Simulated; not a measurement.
**CrB: density, localisation and related maps**

```
Cr B
1.0
     2.86914    0.00000    0.00000
     0.00000    7.71748    0.00000
     0.00000    0.00000    2.87041
Cr B
4 4
Direct
  0.00000 0.14570 0.25000
  0.50000 0.64570 0.25000
  0.00000 0.85430 0.75000
  0.50000 0.35430 0.75000
  0.00000 0.43504 0.25000
  0.50000 0.93504 0.25000
  0.00000 0.56496 0.75000
  0.50000 0.06496 0.75000
```

Space group Cmcm; computed without spin polarisation.

Method: DFT LDA, scalar-relativistic, plane waves, PAW.

The density is the valence pseudo-density of a PAW calculation; it isn't the true density close to the nuclei.

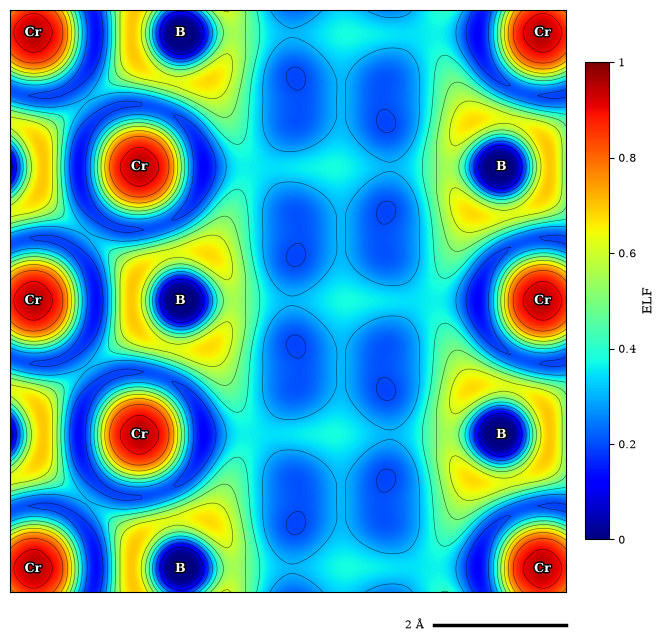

Figure 1. Electron localisation function on the (101) plane of the conventional cell.

What do the fields say about this system?

Answer. The section cuts through Cr and B sites.
Cr–B (2.12 Å): the ELF peaks at about 0.60 in the valence shell of B, 0.7 Å from its nucleus, and is about 0.30 at the midpoint.
Cr–B (2.23 Å): the ELF peaks at about 0.70 in the valence shell of B, 0.8 Å from its nucleus, and is about 0.30 at the midpoint.
The features right at Cr lie inside the PAW spheres, where the map follows smoothed inner orbitals and isn't to be read closely.

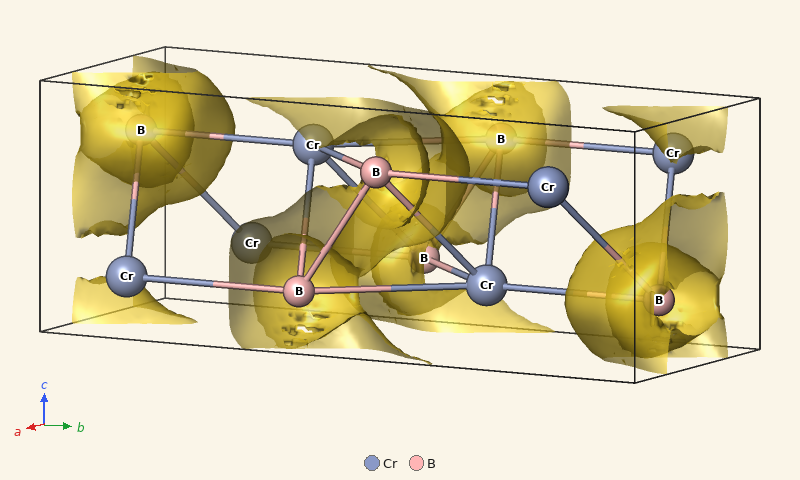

Figure 2. Isosurface of the electron localisation function at 0.6 (yellow), seen at an oblique angle. Only the valence region is drawn (cores and ρ < 0.01 e/Å³ removed). Sticks mark near contacts.

Describe the localisation domains.

Answer. The surface consists of channels that run through the cell in one direction, counted in one cell of 8 atoms. Any copies at cell faces, edges or corners count once.


B–B (1.75 Å): the ELF peaks at about 0.80 between the atoms.

What Bader charges does the calculation give?

Answer. Electrons move from Cr towards B. Bader charges: Cr +0.68 and B −0.68 e.

Does the calculation give a band gap?

Answer. It is gapless in this calculation (a metal or semimetal).

Timing: the LDA single point behind this (4 atoms in its input) took 1.9 min on one thread of Intel Xeon Platinum 8488C (Sapphire Rapids), with a peak memory of 1.1 GiB. Launch command: `dft run input.yaml --threads 1 --pin off --max-ram 2560MiB --backend cpu --events-out ev --progress --plain --runs-dir out`. The host was shared, so the time is rough. The program was a development build.
